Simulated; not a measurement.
# Si3N4: further runs on the relaxed cell, part 4 of 4

This session takes Si3N4 and sets out to see whether it has a gap, which orbitals make up the states near it and how charge is shared, get the carriers' masses, compute the optical spectrum and see how the gap depends on the functional.

DFT PBE, scalar-relativistic, plane waves, PAW. Steps at another level of theory say so in their titles or inputs.

## 6. Level of theory: r2SCAN

input.yaml

```yaml
crystal:
  lattice:
    - [0.0, 3.894618642, 3.894618642]
    - [3.894618642, 0.0, 3.894618642]
    - [3.894618642, 3.894618642, 0.0]
  atoms:
    - { symbol: Si, position: [0.125, 0.125, 0.625] }
    - { symbol: Si, position: [0.125, 0.625, 0.125] }
    - { symbol: Si, position: [0.625, 0.125, 0.125] }
    - { symbol: Si, position: [0.125, 0.125, 0.125] }
    - { symbol: Si, position: [0.75, 0.75, 0.75] }
    - { symbol: Si, position: [0.5, 0.5, 0.5] }
    - { symbol: "N", position: [0.3675422946, 0.3675422946, 0.3675422946] }
    - { symbol: "N", position: [0.3526268838, 0.8824577054, 0.8824577054] }
    - { symbol: "N", position: [0.8824577054, 0.8824577054, 0.3526268838] }
    - { symbol: "N", position: [0.8824577054, 0.3526268838, 0.8824577054] }
    - { symbol: "N", position: [0.3675422946, 0.3675422946, 0.8973731162] }
    - { symbol: "N", position: [0.3675422946, 0.8973731162, 0.3675422946] }
    - { symbol: "N", position: [0.8824577054, 0.8824577054, 0.8824577054] }
    - { symbol: "N", position: [0.8973731162, 0.3675422946, 0.3675422946] }
basis:
  ecutwfc: 500
kpoints:
  mp_grid: { grid: [6, 6, 6] }
  band_path:
    path:
      - [[0.0, 0.0, 0.0], [0.5, 0.0, 0.5], [0.625, 0.25, 0.625]]
      - [[0.375, 0.375, 0.75], [0.0, 0.0, 0.0], [0.5, 0.5, 0.5], [0.5, 0.25, 0.75], [0.5, 0.0, 0.5]]
    npoints: 10
hamiltonian:
  xc: r2scan
scf:
  occupations: { method: gaussian, width: 0.02 }
  n_extra_bands: 35
output:
  forces: true
  stress: true
  eigenvalues: true
  populations: true
  dos: { projected: true, de: 0.02, nscf_kmesh: { grid: [9, 9, 9] } }
  bader: false
```

The run is started by

```bash
dft run input.yaml --threads 4 --pin off --max-ram 10240MiB --backend cpu --events-out ev --progress --plain --runs-dir out
```

What it wrote:

```text
Warning: RAYON_NUM_THREADS=4 ignored (pool sized by the plan → 4); use --threads N
scf.n_extra_bands = 35 over 32 filled bands (N_el = 64.0): the run solves 67 bands
Engine: dft, x86_64-unknown-linux-gnu
Pseudopotentials: kind: paw
Pseudopotential: Si, paw, valence charge 4, recommended cutoff 500 eV (meta_gga), Si.paw
Pseudopotential: N, paw, valence charge 5, recommended cutoff 500 eV (meta_gga), N.paw
Functional definition: r2SCAN
  parameter k0 = 0.174
  parameter k1 = 0.065
  parameter a1 = 4.9479
  exchange = r2scan_x(k0 = k0, k1 = k1, a1 = a1)
  correlation = r2scan_c
Crystal: 14 atoms, lattice volume = 118.148 Å³
Basis set: ecut = 500 eV, 2975 PW (Γ), exchange–correlation on 180×180×180 points (64 copies of the dense FFT grid, shifted against one another)
Bands: 67, of which v1, the nominal top of the filled ones, is band 32 counted from 1 (31 counted from 0)
Symmetry: 48 space group operations
Space group: Fd-3m (ITA 227), of the structure as read, at distance tolerance 4.9e-5 Å
k-points: 16 of 216
Non-local potential: Si, projectors of the file, l = 0: 2, l = 1: 2, l = 2: 2
Non-local potential: N, projectors of the file, l = 0: 2, l = 1: 2, l = 2: 1
PAW form: soft (Blöchl's): semilocal exchange-correlation on the pseudo side does not see the compensation charge
PAW frozen core: Si, regenerated for the run's functional (the file was generated under x = pbe(κ = 0.804, μ = 0.2195149727645171), c = pbe(β = 0.06672455060314922))
PAW frozen core: N, regenerated for the run's functional (the file was generated under x = pbe(κ = 0.804, μ = 0.2195149727645171), c = pbe(β = 0.06672455060314922))
PAW one-centre angular grid: Si, 302 points (default); XC on 160 Gauss nodes
PAW one-centre angular grid: N, 302 points (default); XC on 160 Gauss nodes
Initial density: superposition of atomic densities (neutral atoms: chi_scale 0, normalization atom), corrected by the library's trained network
Initial wavefunctions: pseudopotential atomic-orbital guess
Functional: x = r2scan, c = r2scan; τ floored in thin density (d = 2e-4 eV/Å³)
SCF iter   1: F=—  HF=-6927.914639 eV  |F-HF|=—  |Δ(HF+E_count)|=         —  Δρ=7.60e-3  dr2=6.62e-2  dr2_τ=1.43e0  ethr=1.77e-3  ⟨swp⟩=6.0  Hψ=5407  notcnv=0  defer=67
preconditioner: auto → Resta (q_TF=auto, 2.463 Å⁻¹)  ε∞=3.0  [insulator: Δε(μ)=3.934 eV  Ē_g=19.553 eV  σ=0.020 eV  W_gap=1.00  n_scr=26 (ndim 8)  ℏωp=27.3 eV  f_vac=0.000  D(μ)=0.00/eV (n_scr^D=0)  ε∞_Penn≈3.0]
SCF iter   2: F=—  HF=-6928.541164 eV  |F-HF|=—  |Δ(HF+E_count)|=   6.27e-1  Δρ=6.04e-3  dr2=3.24e-2  dr2_τ=5.54e-4  ethr=1.03e-4  ⟨swp⟩=3.0  Hψ=1929  notcnv=0  defer=470
SCF iter   3: F=—  HF=-6928.540106 eV  |F-HF|=—  |Δ(HF+E_count)|=   1.06e-3  Δρ=2.93e-3  dr2=9.82e-3  dr2_τ=8.31e-4  ethr=5.07e-5  ⟨swp⟩=2.1  Hψ=1207  notcnv=0  defer=470
SCF iter   4: F=—  HF=-6928.538456 eV  |F-HF|=—  |Δ(HF+E_count)|=   1.65e-3  Δρ=3.32e-4  dr2=7.32e-5  dr2_τ=3.82e-5  ethr=1.53e-5  ⟨swp⟩=2.0  Hψ=1175  notcnv=0  defer=470
SCF iter   5: F=—  HF=-6928.538552 eV  |F-HF|=—  |Δ(HF+E_count)|=   9.55e-5  Δρ=1.13e-4  dr2=8.58e-6  dr2_τ=6.15e-7  ethr=1.14e-7  ⟨swp⟩=2.0  Hψ=1026  notcnv=0  defer=470
SCF iter   6: F=—  HF=-6928.538554 eV  |F-HF|=—  |Δ(HF+E_count)|=   2.83e-6  Δρ=3.13e-5  dr2=8.80e-7  dr2_τ=3.91e-8  ethr=1.34e-8  ⟨swp⟩=2.6  Hψ=1209  notcnv=0  defer=470
SCF iter   7: F=-6928.538555 eV  HF=-6928.538555 eV  |F-HF|=9.39e-10  |Δ(HF+E_count)|=   1.81e-7  Δρ=2.14e-6  dr2=5.54e-9  dr2_τ=3.55e-10  ethr=1.56e-10  ⟨swp⟩=11.6  Hψ=6558  notcnv=0
SCF 1 converged in 7 iterations: F = -6928.538555 eV  dr2 = 5.54e-9
NSCF: frozen V_eff on 62 k-points
NSCF: frozen V_eff on 35 k-points
SCF converged after 7 iterations
Free energy (F): -6928.538555 eV
Harris-Foulkes:  -6928.538555 eV  (|F-HF|=9.39e-10)
Internal energy: -6928.538555 eV  (E = F + TS)
E sigma→0 (E₀):  -6928.538555 eV
Fermi energy:    12.715535 eV
--- Per-component energies (eV) ---
  E_band       = 237.858193
  E_kinetic    = 1366.266977
  E_local      = -1484.089973  (includes V_loc(G=0)·N_el)
  E_nonlocal   = 490.134292
  E_hartree    = 498.139857
  E_xc         = -807.736012
  E_vxc        = -1008.356122  (∫ρ·V_xc dr)
  E_paw        = -4150.497867  (= ΣΔE_a)
  E_vpaw       = -176.012651  (= ΣTr[D̂ρ^β])
  E_aug_tail   = 0.000186  (compensation charges beyond the density's cutoff)
  E_vtau       = 53.637398  (kinetic-family band-sum trace: ∫τ·v_τ [+ j·A + Jᵃ·Aᵃ] dr)
  E_ewald      = -2840.060899
  E_core_change = -0.695115  (= ΣΔE_core)
  E_smearing   = -0.000000  (= −TS)
  E_closure    = -0.000000  (closes the sum)
  Σ components = -6928.538555   (vs F -6928.538555, Δ=0.00e0)
--- Forces (eV/Å), atoms counted from 1 ---
  atom   1  Si    -0.00000000    -0.00000000     0.00000000
  atom   2  Si    -0.00000000     0.00000000    -0.00000000
  atom   3  Si    -0.00000000     0.00000000    -0.00000000
  atom   4  Si    -0.00000000     0.00000000    -0.00000000
  atom   5  Si     0.00000000    -0.00000000    -0.00000000
  atom   6  Si    -0.00000000     0.00000000    -0.00000000
  atom   7  N     -0.03786026    -0.03786026    -0.03786026
  atom   8  N      0.03786026    -0.03786026    -0.03786026
  atom   9  N     -0.03786026    -0.03786026     0.03786026
  atom  10  N     -0.03786026     0.03786026    -0.03786026
  atom  11  N      0.03786026     0.03786026    -0.03786026
  atom  12  N      0.03786026    -0.03786026     0.03786026
  atom  13  N      0.03786026     0.03786026     0.03786026
  atom  14  N     -0.03786026     0.03786026     0.03786026
  max |Σ_I F_I| component: 2.08e-17 eV/Å
--- Stress (GPa, compression-positive) ---
       -7.051249       0.000000       0.000000
       -0.000000      -7.051249       0.000000
        0.000000      -0.000000      -7.051249
  P = ⅓ Tr σ = -7.0512 GPa (-70.512 kbar)
--- Band table (eV; the first three rows and the last of 16) ---
  k-point 0: bands = ["-8.8900", "-5.6063", "-4.7001", "-4.7001", "-4.7001", "-3.7255", "-3.7255", "-3.7255", "0.0694", "1.0975", "1.6853", "1.6853", "1.6853", "3.3949", "3.3949", "6.4467", "6.4467", "6.4467", "8.3517", "8.3517", "8.3517", "8.8137", "8.8137", "8.8137", "9.9262", "9.9262", "10.5732", "10.5732", "10.5732", "10.7202", "10.7202", "10.7202", "14.6790", "14.6790", "14.6790", "16.3304", "17.4245", "18.2848", "18.9900", "18.9900", "19.2629", "19.2629", "19.2629", "21.1052", "21.1052", "21.1052", "22.9815", "22.9815", "22.9815", "22.9999", "22.9999", "24.1016", "24.1016", "24.1016", "25.6947", "26.4391", "26.4391", "26.4391", "27.8703", "28.4162", "28.4162", "28.4162", "28.4950", "28.4950", "30.1326", "30.1326", "30.1326"]
  k-point 1: bands = ["-8.7391", "-5.7718", "-5.0017", "-4.6687", "-4.6687", "-3.8321", "-3.8265", "-3.8265", "0.4301", "1.4005", "1.8898", "1.8898", "2.2566", "3.6489", "3.6489", "5.9662", "6.3831", "6.3831", "7.9601", "7.9601", "8.2491", "8.4383", "8.7159", "8.7159", "9.6697", "9.6697", "9.9662", "10.3363", "10.3363", "10.4315", "10.6734", "10.6734", "15.0828", "15.1900", "15.1900", "16.8417", "17.8200", "18.7495", "19.4323", "19.4323", "19.5616", "19.7161", "19.7161", "20.6321", "21.3857", "21.3857", "21.8779", "21.8779", "22.9782", "23.6591", "23.6591", "24.3984", "24.6299", "24.6299", "25.5266", "26.1109", "26.5076", "26.5076", "27.4385", "27.7732", "27.7732", "28.1744", "28.1744", "28.2798", "29.7319", "29.9513", "29.9513"]
  k-point 2: bands = ["-8.3108", "-6.4851", "-5.1578", "-4.5695", "-4.5695", "-4.1026", "-4.0589", "-4.0589", "1.1708", "2.0701", "2.4416", "2.4416", "3.6341", "4.0676", "4.0676", "5.1786", "6.1835", "6.1835", "6.9737", "7.5737", "7.5737", "8.2213", "8.2213", "8.2957", "8.6559", "8.9656", "8.9656", "10.1072", "10.2122", "10.2122", "10.5289", "10.5289", "15.8275", "16.2667", "16.2667", "17.9717", "18.1504", "19.1896", "19.1896", "19.4348", "20.3133", "20.6722", "21.0190", "21.0190", "21.6574", "21.6574", "22.5446", "22.5446", "22.8237", "24.2997", "24.2997", "24.5655", "25.0500", "25.0500", "25.0738", "25.8098", "25.8119", "25.8119", "26.2423", "26.8218", "26.8218", "27.5609", "27.5609", "27.9939", "28.7576", "29.0233", "29.0233"]
  k-point 15: bands = ["-7.1512", "-7.1512", "-5.8473", "-5.8473", "-4.3952", "-4.3952", "-3.7112", "-3.7112", "2.7860", "2.7860", "3.5020", "3.5020", "4.4495", "4.4495", "5.1706", "5.1706", "5.4272", "5.4272", "6.2782", "6.2782", "6.9891", "6.9891", "7.3105", "7.3105", "8.6357", "8.6357", "8.9803", "8.9803", "9.5149", "9.5149", "10.1189", "10.1189", "18.0856", "18.0856", "18.4951", "18.4951", "19.4126", "19.4126", "20.3113", "20.3113", "21.2007", "21.2007", "21.3879", "21.3879", "22.3578", "22.3578", "22.9056", "22.9056", "23.4764", "23.4764", "23.9150", "23.9150", "24.2854", "24.2854", "24.3679", "24.3679", "25.0890", "25.0890", "25.4076", "25.4076", "26.0953", "26.0953", "27.1766", "27.1766", "28.2996", "28.2996", "29.8358"]
--- Löwdin populations: 14 sites ---
  site symbol       q [e]
     0     Si      2.6136
     1     Si      2.6136
     2     Si      2.6136
     3     Si      2.6136
     4     Si      2.5749
     5     Si      2.5749
     6      N      5.9430
     7      N      5.9430
     8      N      5.9430
     9      N      5.9430
    10      N      5.9430
    11      N      5.9430
    12      N      5.9430
    13      N      5.9430
  spilling = 0.013312 (of n_electrons = 64.000000)
```

It took 43 s on 4 threads of AMD EPYC (Zen 3), shared host; peak memory 0.97 GiB.

By site:

| atom | Löwdin electrons |
| --- | --- |
| Si1 | 2.61 |
| Si2 | 2.61 |
| Si3 | 2.61 |
| Si4 | 2.61 |
| Si5 | 2.57 |
| Si6 | 2.57 |
| N7 | 5.94 |
| N8 | 5.94 |
| N9 | 5.94 |
| N10 | 5.94 |
| N11 | 5.94 |
| N12 | 5.94 |
| N13 | 5.94 |
| N14 | 5.94 |

The Löwdin counts miss 0.85 of the 64 electrons, which the atomic orbitals do not span, so they are no charges.

From bands.tsv, the levels nearest the gap at the path's corners, in eV from the valence-band top:

```
point  band 29  band 30  band 31  band 32  band 33  band 34  band 35  band 36
    Γ    -0.18    -0.03    -0.03    -0.03     3.93     3.93     3.93     5.58
    X    -1.14    -1.14    -0.46    -0.46     7.30     7.30     7.62     7.62
    U    -1.48    -1.24    -1.00    -0.23     6.86     7.32     7.59     7.83
    K    -1.48    -1.24    -1.00    -0.23     6.86     7.32     7.59     7.83
    Γ    -0.18    -0.03    -0.03    -0.03     3.93     3.93     3.93     5.58
    L    -0.48    -0.48    -0.36    -0.36     5.56     6.40     6.40     6.95
    W    -1.08    -1.08    -0.76    -0.76     7.31     7.31     7.85     7.85
    X    -1.14    -1.14    -0.46    -0.46     7.30     7.30     7.62     7.62
```

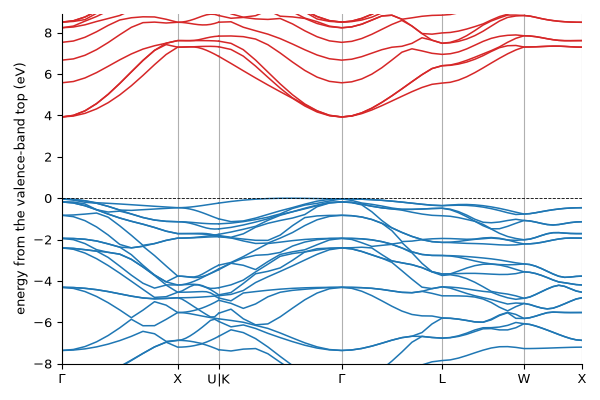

Bands along the path; filled bands blue, empty bands red. Deeper bands lie below the window drawn.

States per cell in windows of 1 eV, from dos.tsv and pdos.tsv (zero at the valence-band top):

```
from  to  total  Si 3s  Si 3p  N 2s  N 2p
  -8  -7   3.94   0.70   0.51  0.31  2.39
  -7  -6   4.57   0.30   1.04  0.27  2.93
  -6  -5   3.74   0.24   0.78  0.23  2.46
  -5  -4   5.03   0.20   1.11  0.21  3.47
  -4  -3   5.83   0.15   1.03  0.23  4.33
  -3  -2   6.70   0.12   0.91  0.15  5.39
  -2  -1   6.16   0.08   0.54  0.12  5.27
  -1   0   7.11   0.02   0.29  0.05  6.55
   0   1   0.02   0.00   0.00  0.00  0.02
   1   2   0.00   0.00   0.00  0.00  0.00
   2   3   0.00   0.00   0.00  0.00  0.00
   3   4   0.00   0.00   0.00  0.00  0.00
   4   5   0.54   0.15   0.23  0.06  0.04
   5   6   1.58   0.36   0.67  0.18  0.16
   6   7   2.88   0.44   1.30  0.30  0.36
   7   8   3.94   0.85   1.35  0.47  0.59
   8   9   4.92   1.55   0.88  0.62  0.80
```

Below -8 eV lie 21 or so more states.

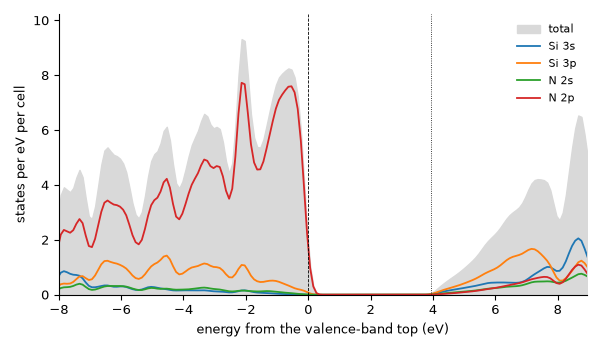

Total and projected density of states, smoothed over about 0.40 eV. The dotted line marks the lowest empty level found on the path.

## 7. The levels side by side

| level | gap (eV) | pressure (GPa) | CPU time | against the first |
| --- | --- | --- | --- | --- |
| PBE | 3.34 | 0.0 | 87 s | × 1 |
| r2SCAN | 3.93 | -7.1 | 2.4 min | × 1.7 |

All at the geometry relaxed with the first.

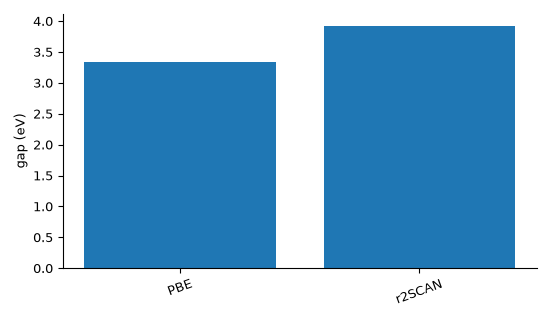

The gap at each level.

## 8. Summary of results

What follows sums up all 4 parts.

| quantity | value |
| --- | --- |
| gap | 3.34 eV, indirect on the path |
| gap over the zone | 3.34 eV, indirect |
| valence top, conduction bottom (fractional k) | (0.000, 0.167, -0.167), (0.000, 0.000, 0.000) |
| hole masses | 0.34 to 1.04 m0 along the directions sampled |
| electron masses | 0.33 to 0.58 m0 along the directions sampled |
| highest peak of ε₂ (x) | 11.4 at 10.0 eV |
| reflectivity at 2.2 eV (x) | 0.17 |
| ε₁ at zero energy (x) | 5.46 |
| α passes 10⁴ cm⁻¹ (x) | at 4.6 eV |
| gap (r2SCAN) | 3.93 eV, indirect on the path |

It has a gap of 3.34 eV, with the valence top between K and Γ and the conduction bottom at Γ on the path. Of the projected weight, the top eV of the valence band is N 2p (95 %), and the lowest eV of the conduction band Si 3p (46 %) and Si 3s (30 %). Measured gap of Si3N4: 4.3 eV (optical; powder; quoted in “Photoluminescence and electronic transitions in cubic silicon nitride”, 2016, pmc:4698759). This calculation gives 3.34 eV (-0.96 eV). 2 values of this kind are on record (4.3 to 4.8 eV); this one was drawn at random, those with a stated uncertainty first. It is a Kohn-Sham gap, without temperature or zero-point motion. Semilocal functionals usually fall short of measured gaps. Electron masses come out at 0.33 to 0.58 and hole masses at 0.34 to 1.04 m0. These cover the sampled directions only. The absorption edge (4.6 eV along x) is to be set beside the least direct gap on the SCF mesh, 3.38 eV; the first transitions are weak or forbidden. The energies are Kohn-Sham differences, with no quasiparticle shift and no excitons. With a semilocal gap the spectrum usually lies too low in energy, while excitons would move weight downwards. The gap runs from 3.34 eV with PBE to 3.93 eV with r2SCAN. At this fixed cell r2SCAN gives -7.1 GPa, so it would relax to a smaller volume. Against the measured 4.3 eV the levels miss by -0.96 eV (PBE), -0.37 eV (r2SCAN).
